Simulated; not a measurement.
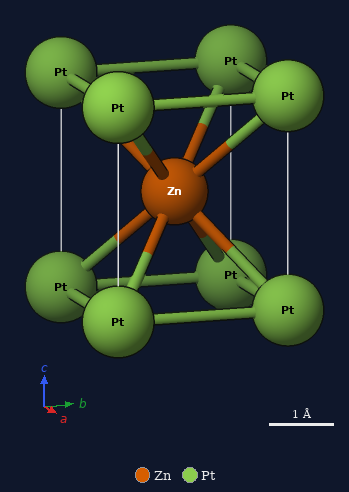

The input geometry (ball-and-stick view of the cell of the calculation, seen slightly off an axis). Near neighbours in the crystal (not all of them lie inside the picture): Zn has 8 Pt at 2.62 Å and 4 Zn at 2.80 Å; Pt has 4 Pt at 2.80 Å and 8 Zn at 2.62 Å.

**ZnPt: geometry relaxation (part 1 of 2)**

ZnPt (P4/mmm, 2 atoms in the cell), computed with DFT LDA, scalar-relativistic, plane waves, PAW, no spin polarisation.

The structure derives from an entry of the Crystallography Open Database. It belongs to a series of runs on one base structure; here: relaxed at 6 GPa.

**The program's output**
```
Engine: dft, aarch64-unknown-linux-gnu
Pseudopotentials: kind: paw
Pseudopotential: Zn, paw, valence charge 12, recommended cutoff 420 eV (normal), Zn.paw
Pseudopotential: Pt, paw, valence charge 18, recommended cutoff 420 eV (normal), Pt.paw
Functional definition: SPW92
  exchange = slater_x
  correlation = pw_c
Crystal: 2 atoms, lattice volume = 26.951 Å³
Basis set: ecut = 420 eV, 535 PW (Γ)
Bands: 19, of which v1, the nominal top of the filled ones, is band 15 counted from 1 (14 counted from 0)
Symmetry: 16 space group operations
Space group: P4/mmm (ITA 123), of the structure as read, at distance tolerance 3.0e-5 Å
k-points: 315 of 3072
Non-local potential: Zn, projectors of the file, l = 0: 2, l = 1: 2, l = 2: 3, l = 3: 1
Non-local potential: Pt, projectors of the file, l = 0: 3, l = 1: 2, l = 2: 2, l = 3: 1
PAW form: soft (Blöchl's): semilocal exchange-correlation on the pseudo side does not see the compensation charge
PAW frozen core: Zn, regenerated for the run's functional, and the local potential with it (the file was generated under x = pbe(κ = 0.804, μ = 0.2195149727645171), c = pbe(β = 0.06672455060314922))
PAW frozen core: Pt, regenerated for the run's functional, and the local potential with it (the file was generated under x = pbe(κ = 0.804, μ = 0.2195149727645171), c = pbe(β = 0.06672455060314922))
PAW one-centre angular grid: Zn, 590 points (default); XC on 64 Gauss nodes
PAW one-centre angular grid: Pt, 590 points (default); XC on 64 Gauss nodes
Initial density: superposition of atomic densities (neutral atoms: chi_scale 0, normalization atom), corrected by the library's trained network
Initial wavefunctions: pseudopotential atomic-orbital guess
Functional: x = slater, c = lda
SCF iter   1: F=—  HF=-15492.426814 eV  |F-HF|=—  |Δ(HF+E_count)|=         —  Δρ=9.35e-3  dr2=2.20e-2  ethr=1.77e-3  ⟨swp⟩=4.9  Hψ=25421  notcnv=0
preconditioner: auto → none  [metal: Δε(μ)=0.053 eV  Ē_g=12.224 eV  σ=0.150 eV  W_gap=0.09  n_scr=6 (ndim 8)  ℏωp=33.5 eV  f_vac=0.000  D(μ)=0.42/eV (n_scr^D=0)  sad-step TF]
SCF iter   2: F=—  HF=-15492.424039 eV  |F-HF|=—  |Δ(HF+E_count)|=   2.77e-3  Δρ=5.32e-3  dr2=1.06e-2  ethr=7.35e-5  ⟨swp⟩=1.4  Hψ=9781  notcnv=0
SCF iter   3: F=—  HF=-15492.421933 eV  |F-HF|=—  |Δ(HF+E_count)|=   2.11e-3  Δρ=2.99e-3  dr2=1.45e-3  ethr=3.54e-5  ⟨swp⟩=2.1  Hψ=8808  notcnv=0
SCF iter   4: F=—  HF=-15492.421215 eV  |F-HF|=—  |Δ(HF+E_count)|=   7.18e-4  Δρ=3.20e-4  dr2=1.19e-5  ethr=4.84e-6  ⟨swp⟩=2.0  Hψ=9410  notcnv=0
SCF iter   5: F=—  HF=-15492.421215 eV  |F-HF|=—  |Δ(HF+E_count)|=   9.78e-8  Δρ=4.54e-5  dr2=3.31e-7  ethr=3.96e-8  ⟨swp⟩=2.5  Hψ=11890  notcnv=0
SCF iter   6: F=-15492.421215 eV  HF=-15492.421215 eV  |F-HF|=4.44e-10  |Δ(HF+E_count)|=   2.73e-8  Δρ=5.61e-6  dr2=3.01e-9  ethr=3.33e-10  ⟨swp⟩=5.0  Hψ=26080  notcnv=0
SCF 1 converged in 6 iterations: F = -15492.421215 eV  dr2 = 3.01e-9
  greatest PAW one-centre occupation: 1.000 electrons in one spin orbital (limit 2), on the Pt atom at site 1 (counted from 0), in its partial waves of l = 0
relax step   1: F+E_penalty+E_count = -15492.42121453 eV  Δ(F+E_penalty+E_count) = +0.000e0 eV  max|allowed force component| = 5.916e-29 eV/Å  Δτ_max = 0.0000 Å  P = +2.000 GPa  Ω = 26.951 Å³  (6 SCF iters, dr2 threshold 1.00e-7 eV, accepted)
Crystal: 2 atoms, lattice volume = 26.293 Å³
Basis set: ecut = 420 eV, 519 PW (Γ)
Initial density: handed on by an earlier stage of this run
Initial wavefunctions: those handed on with the density
iter 1 solved again at ethr=8.94e-6 eV; its pass at ethr=3.10e-3 eV (dr2=2.68e-3 eV) is discarded
SCF iter   1: F=—  HF=-15492.401656 eV  |F-HF|=—  |Δ(HF+E_count)|=         —  Δρ=2.61e-3  dr2=2.28e-3  ethr=8.94e-6  ⟨swp⟩=1.1  Hψ=31741  notcnv=0
preconditioner: auto → none  [metal: Δε(μ)=0.021 eV  Ē_g=12.475 eV  σ=0.150 eV  W_gap=0.03  n_scr=6 (ndim 8)  ℏωp=34.0 eV  f_vac=0.000  D(μ)=0.41/eV (n_scr^D=0)]
SCF iter   2: F=—  HF=-15492.401092 eV  |F-HF|=—  |Δ(HF+E_count)|=   5.64e-4  Δρ=9.24e-4  dr2=1.40e-4  ethr=7.61e-6  ⟨swp⟩=2.0  Hψ=6959  notcnv=0
SCF iter   3: F=—  HF=-15492.401048 eV  |F-HF|=—  |Δ(HF+E_count)|=   4.40e-5  Δρ=2.14e-4  dr2=7.94e-6  ethr=4.68e-7  ⟨swp⟩=2.1  Hψ=9492  notcnv=0
SCF iter   4: F=—  HF=-15492.401047 eV  |F-HF|=—  |Δ(HF+E_count)|=   1.74e-6  Δρ=8.57e-5  dr2=9.59e-7  ethr=2.65e-8  ⟨swp⟩=2.0  Hψ=9271  notcnv=0
iter 5 did not close the SCF: its close was put off for the readings that it lacked (scf_convergence_deferred on its scf_iter line)
SCF iter   5: F=-15492.401046 eV  HF=-15492.401046 eV  |F-HF|=6.11e-10  |Δ(HF+E_count)|=   4.52e-7  Δρ=1.70e-5  dr2=2.00e-8  ethr=3.20e-9  ⟨swp⟩=2.0  Hψ=8634  notcnv=0
SCF iter   6: F=-15492.401046 eV  HF=-15492.401046 eV  |F-HF|=7.46e-11  |Δ(HF+E_count)|=   3.26e-9  Δρ=1.15e-6  dr2=1.72e-10  ethr=6.67e-11  ⟨swp⟩=1.5  Hψ=18343  notcnv=0
SCF 2 converged in 6 iterations: F = -15492.401046 eV  dr2 = 1.72e-10
relax step   2: F+E_penalty+E_count = -15492.40104620 eV  Δ(F+E_penalty+E_count) = +2.017e-2 eV  max|allowed force component| = 9.861e-31 eV/Å  Δτ_max = 0.0000 Å  P = +8.115 GPa  Ω = 26.293 Å³  energy of the carried Pulay correction = +3.464e-4 eV  (6 SCF iters, dr2 threshold 2.00e-7 eV, accepted)
Crystal: 2 atoms, lattice volume = 26.516 Å³
iter 1 solved again at ethr=8.02e-7 eV; its pass at ethr=3.10e-3 eV (dr2=2.41e-4 eV) is discarded
SCF iter   1: F=—  HF=-15492.410859 eV  |F-HF|=—  |Δ(HF+E_count)|=         —  Δρ=9.33e-4  dr2=2.70e-4  ethr=8.02e-7  ⟨swp⟩=2.0  Hψ=31482  notcnv=0
preconditioner: auto → none  [metal: Δε(μ)=0.033 eV  Ē_g=12.394 eV  σ=0.150 eV  W_gap=0.05  n_scr=6 (ndim 8)  ℏωp=33.8 eV  f_vac=0.000  D(μ)=0.41/eV (n_scr^D=0)]
SCF iter   2: F=—  HF=-15492.410796 eV  |F-HF|=—  |Δ(HF+E_count)|=   6.32e-5  Δρ=3.37e-4  dr2=1.67e-5  ethr=8.02e-7  ⟨swp⟩=2.0  Hψ=7182  notcnv=0
SCF iter   3: F=—  HF=-15492.410788 eV  |F-HF|=—  |Δ(HF+E_count)|=   8.35e-6  Δρ=7.64e-5  dr2=1.18e-6  ethr=5.58e-8  ⟨swp⟩=2.1  Hψ=10599  notcnv=0
iter 4 did not close the SCF: its close was put off for the readings that it lacked (scf_convergence_deferred on its scf_iter line)
SCF iter   4: F=-15492.410788 eV  HF=-15492.410788 eV  |F-HF|=1.21e-7  |Δ(HF+E_count)|=   2.54e-7  Δρ=2.35e-5  dr2=7.36e-8  ethr=3.93e-9  ⟨swp⟩=2.0  Hψ=9212  notcnv=0
iter 5 did not close the SCF: its close was put off for the readings that it lacked (scf_convergence_deferred on its scf_iter line)
SCF iter   5: F=-15492.410788 eV  HF=-15492.410788 eV  |F-HF|=2.00e-10  |Δ(HF+E_count)|=   3.30e-8  Δρ=6.05e-6  dr2=2.82e-9  ethr=2.45e-10  ⟨swp⟩=2.0  Hψ=8627  notcnv=0
SCF iter   6: F=-15492.410788 eV  HF=-15492.410788 eV  |F-HF|=4.00e-11  |Δ(HF+E_count)|=  2.55e-10  Δρ=7.21e-7  dr2=6.44e-11  ethr=9.40e-12  ⟨swp⟩=2.0  Hψ=17588  notcnv=0
SCF 3 converged in 6 iterations: F = -15492.410788 eV  dr2 = 6.44e-11
relax step   3: F+E_penalty+E_count = -15492.41078768 eV  Δ(F+E_penalty+E_count) = -9.741e-3 eV  max|allowed force component| = 1.085e-30 eV/Å  Δτ_max = 0.0000 Å  P = +5.920 GPa  Ω = 26.516 Å³  energy of the carried Pulay correction = +2.266e-4 eV  (6 SCF iters, dr2 threshold 2.00e-7 eV, accepted)
Crystal: 2 atoms, lattice volume = 26.509 Å³
iter 1 solved again at ethr=7.86e-9 eV; its pass at ethr=3.10e-3 eV (dr2=2.36e-6 eV) is discarded
SCF iter   1: F=—  HF=-15492.410539 eV  |F-HF|=—  |Δ(HF+E_count)|=         —  Δρ=7.05e-5  dr2=6.68e-7  ethr=7.86e-9  ⟨swp⟩=3.0  Hψ=33414  notcnv=0
preconditioner: auto → none  [metal: Δε(μ)=0.037 eV  Ē_g=12.395 eV  σ=0.150 eV  W_gap=0.06  n_scr=6 (ndim 8)  ℏωp=33.8 eV  f_vac=0.000  D(μ)=0.41/eV (n_scr^D=0)]
iter 2 did not close the SCF: its close was put off for the readings that it lacked (scf_convergence_deferred on its scf_iter line)
SCF iter   2: F=-15492.410539 eV  HF=-15492.410539 eV  |F-HF|=3.44e-8  |Δ(HF+E_count)|=   1.60e-7  Δρ=3.33e-5  dr2=9.81e-8  ethr=2.23e-9  ⟨swp⟩=1.2  Hψ=6108  notcnv=0
iter 3 did not close the SCF: its close was put off for the readings that it lacked (scf_convergence_deferred on its scf_iter line)
SCF iter   3: F=-15492.410539 eV  HF=-15492.410539 eV  |F-HF|=1.45e-8  |Δ(HF+E_count)|=   2.27e-8  Δρ=7.82e-6  dr2=9.77e-9  ethr=3.27e-10  ⟨swp⟩=2.4  Hψ=8729  notcnv=0
iter 4 did not close the SCF: its close was put off for the readings that it lacked (scf_convergence_deferred on its scf_iter line)
SCF iter   4: F=-15492.410539 eV  HF=-15492.410539 eV  |F-HF|=3.77e-10  |Δ(HF+E_count)|=   3.77e-9  Δρ=1.82e-6  dr2=2.98e-10  ethr=3.26e-11  ⟨swp⟩=2.0  Hψ=9253  notcnv=0
iter 5 did not close the SCF: its close was put off for the readings that it lacked (scf_convergence_deferred on its scf_iter line)
SCF iter   5: F=-15492.410539 eV  HF=-15492.410539 eV  |F-HF|=3.64e-12  |Δ(HF+E_count)|=  1.16e-10  Δρ=3.66e-7  dr2=1.25e-11  ethr=1.00e-12  ⟨swp⟩=2.1  Hψ=8802  notcnv=0
SCF iter   6: F=-15492.410539 eV  HF=-15492.410539 eV  |F-HF|=0.00e0  |Δ(HF+E_count)|=    0.00e0  Δρ=4.58e-8  dr2=2.27e-13  ethr=1.00e-12  ⟨swp⟩=1.0  Hψ=13239  notcnv=0
SCF 4 converged in 6 iterations: F = -15492.410539 eV  dr2 = 2.27e-13
relax step   4: F+E_penalty+E_count = -15492.41053868 eV  Δ(F+E_penalty+E_count) = +2.490e-4 eV  max|allowed force component| = 2.603e-29 eV/Å  Δτ_max = 0.0000 Å  P = +5.979 GPa  Ω = 26.509 Å³  energy of the carried Pulay correction = +2.296e-4 eV  (6 SCF iters, dr2 threshold 1.06e-7 eV, accepted)
Crystal: 2 atoms, lattice volume = 26.505 Å³
iter 1 solved again at ethr=9.62e-9 eV; its pass at ethr=3.10e-3 eV (dr2=2.89e-6 eV) is discarded
SCF iter   1: F=—  HF=-15492.410420 eV  |F-HF|=—  |Δ(HF+E_count)|=         —  Δρ=7.86e-5  dr2=5.92e-7  ethr=9.62e-9  ⟨swp⟩=3.2  Hψ=33697  notcnv=0
preconditioner: auto → none  [metal: Δε(μ)=0.011 eV  Ē_g=12.399 eV  σ=0.150 eV  W_gap=0.02  n_scr=6 (ndim 8)  ℏωp=33.8 eV  f_vac=0.000  D(μ)=0.41/eV (n_scr^D=0)]
SCF iter   2: F=—  HF=-15492.410420 eV  |F-HF|=—  |Δ(HF+E_count)|=   1.35e-7  Δρ=3.71e-5  dr2=1.09e-7  ethr=1.97e-9  ⟨swp⟩=1.0  Hψ=5989  notcnv=0
iter 3 did not close the SCF: its close was put off for the readings that it lacked (scf_convergence_deferred on its scf_iter line)
SCF iter   3: F=-15492.410420 eV  HF=-15492.410420 eV  |F-HF|=1.46e-8  |Δ(HF+E_count)|=   2.19e-8  Δρ=7.48e-6  dr2=8.38e-9  ethr=3.64e-10  ⟨swp⟩=2.4  Hψ=8652  notcnv=0
iter 4 did not close the SCF: its close was put off for the readings that it lacked (scf_convergence_deferred on its scf_iter line)
SCF iter   4: F=-15492.410420 eV  HF=-15492.410420 eV  |F-HF|=1.24e-10  |Δ(HF+E_count)|=   3.95e-9  Δρ=1.57e-6  dr2=1.81e-10  ethr=2.79e-11  ⟨swp⟩=2.0  Hψ=9275  notcnv=0
iter 5 did not close the SCF: its close was put off for the readings that it lacked (scf_convergence_deferred on its scf_iter line)
SCF iter   5: F=-15492.410420 eV  HF=-15492.410420 eV  |F-HF|=3.64e-12  |Δ(HF+E_count)|=  4.55e-11  Δρ=1.92e-7  dr2=7.11e-12  ethr=1.00e-12  ⟨swp⟩=2.5  Hψ=9330  notcnv=0
SCF iter   6: F=-15492.410420 eV  HF=-15492.410420 eV  |F-HF|=5.46e-12  |Δ(HF+E_count)|=  1.82e-12  Δρ=4.80e-8  dr2=2.32e-13  ethr=1.00e-12  ⟨swp⟩=1.1  Hψ=13253  notcnv=0
SCF 5 converged in 6 iterations: F = -15492.410420 eV  dr2 = 2.32e-13
relax step   5: F+E_penalty+E_count = -15492.41042023 eV  Δ(F+E_penalty+E_count) = +1.185e-4 eV  max|allowed force component| = 2.564e-30 eV/Å  Δτ_max = 0.0000 Å  P = +6.000 GPa  Ω = 26.505 Å³  energy of the carried Pulay correction = +2.305e-4 eV  (6 SCF iters, dr2 threshold 2.05e-8 eV, accepted)
Initial wavefunctions: pseudopotential atomic-orbital guess (no wavefunctions were taken with the density)
iter 1 solved again at ethr=3.01e-8 eV; its pass at ethr=3.10e-3 eV (dr2=9.02e-6 eV) is discarded
```

Time and hardware: the LDA cell relaxation behind this (2 atoms in its input) took 52 s (wall time) on one thread of Arm Neoverse V1, with a peak memory of 0.43 GiB. Command: `dft run input.yaml --threads 1 --pin off --max-ram 3072MiB --backend cpu --events-out ev --progress --plain --runs-dir out`. The host was shared with other jobs. The program was a development build.
